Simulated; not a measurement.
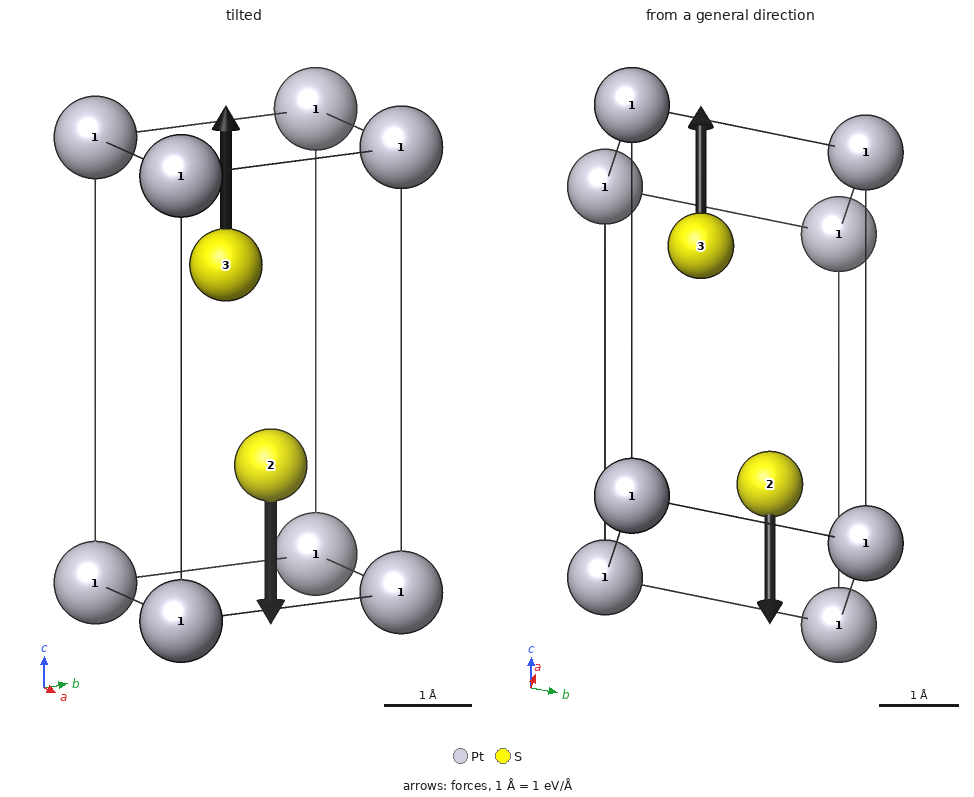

View slightly off an axis and from a general direction, drawn as a spheres-only model. Lines trace the edges of the simulation cell. The arrows are the computed forces on the atoms.

System: PtS₂. Computational set-up: DFT PBEsol, scalar-relativistic, plane waves, PAW, a cutoff energy of 420 eV, a 12×12×8 mesh of k-points, Gaussian smearing of 0.05 eV, no spin polarisation.

Question: Would an optimiser stop at this geometry?

Answer: No. The atoms still feel forces of up to about 1.5 eV/Å, far above a usual threshold of 0.01 to 0.03 eV/Å.

Question: Identify the atom with the maximum force.

Answer: S2 and S3, about 1.5 eV/Å.

Starting structure: a structure as deposited in the Crystallography Open Database. The cell was then strained or its atoms displaced on purpose. An electronic-structure calculation with the program was run on it.

The PBEsol single point behind this (3 atoms in its input) needed 14 s (wall time) on one thread (processor not recorded). The program was a development build.
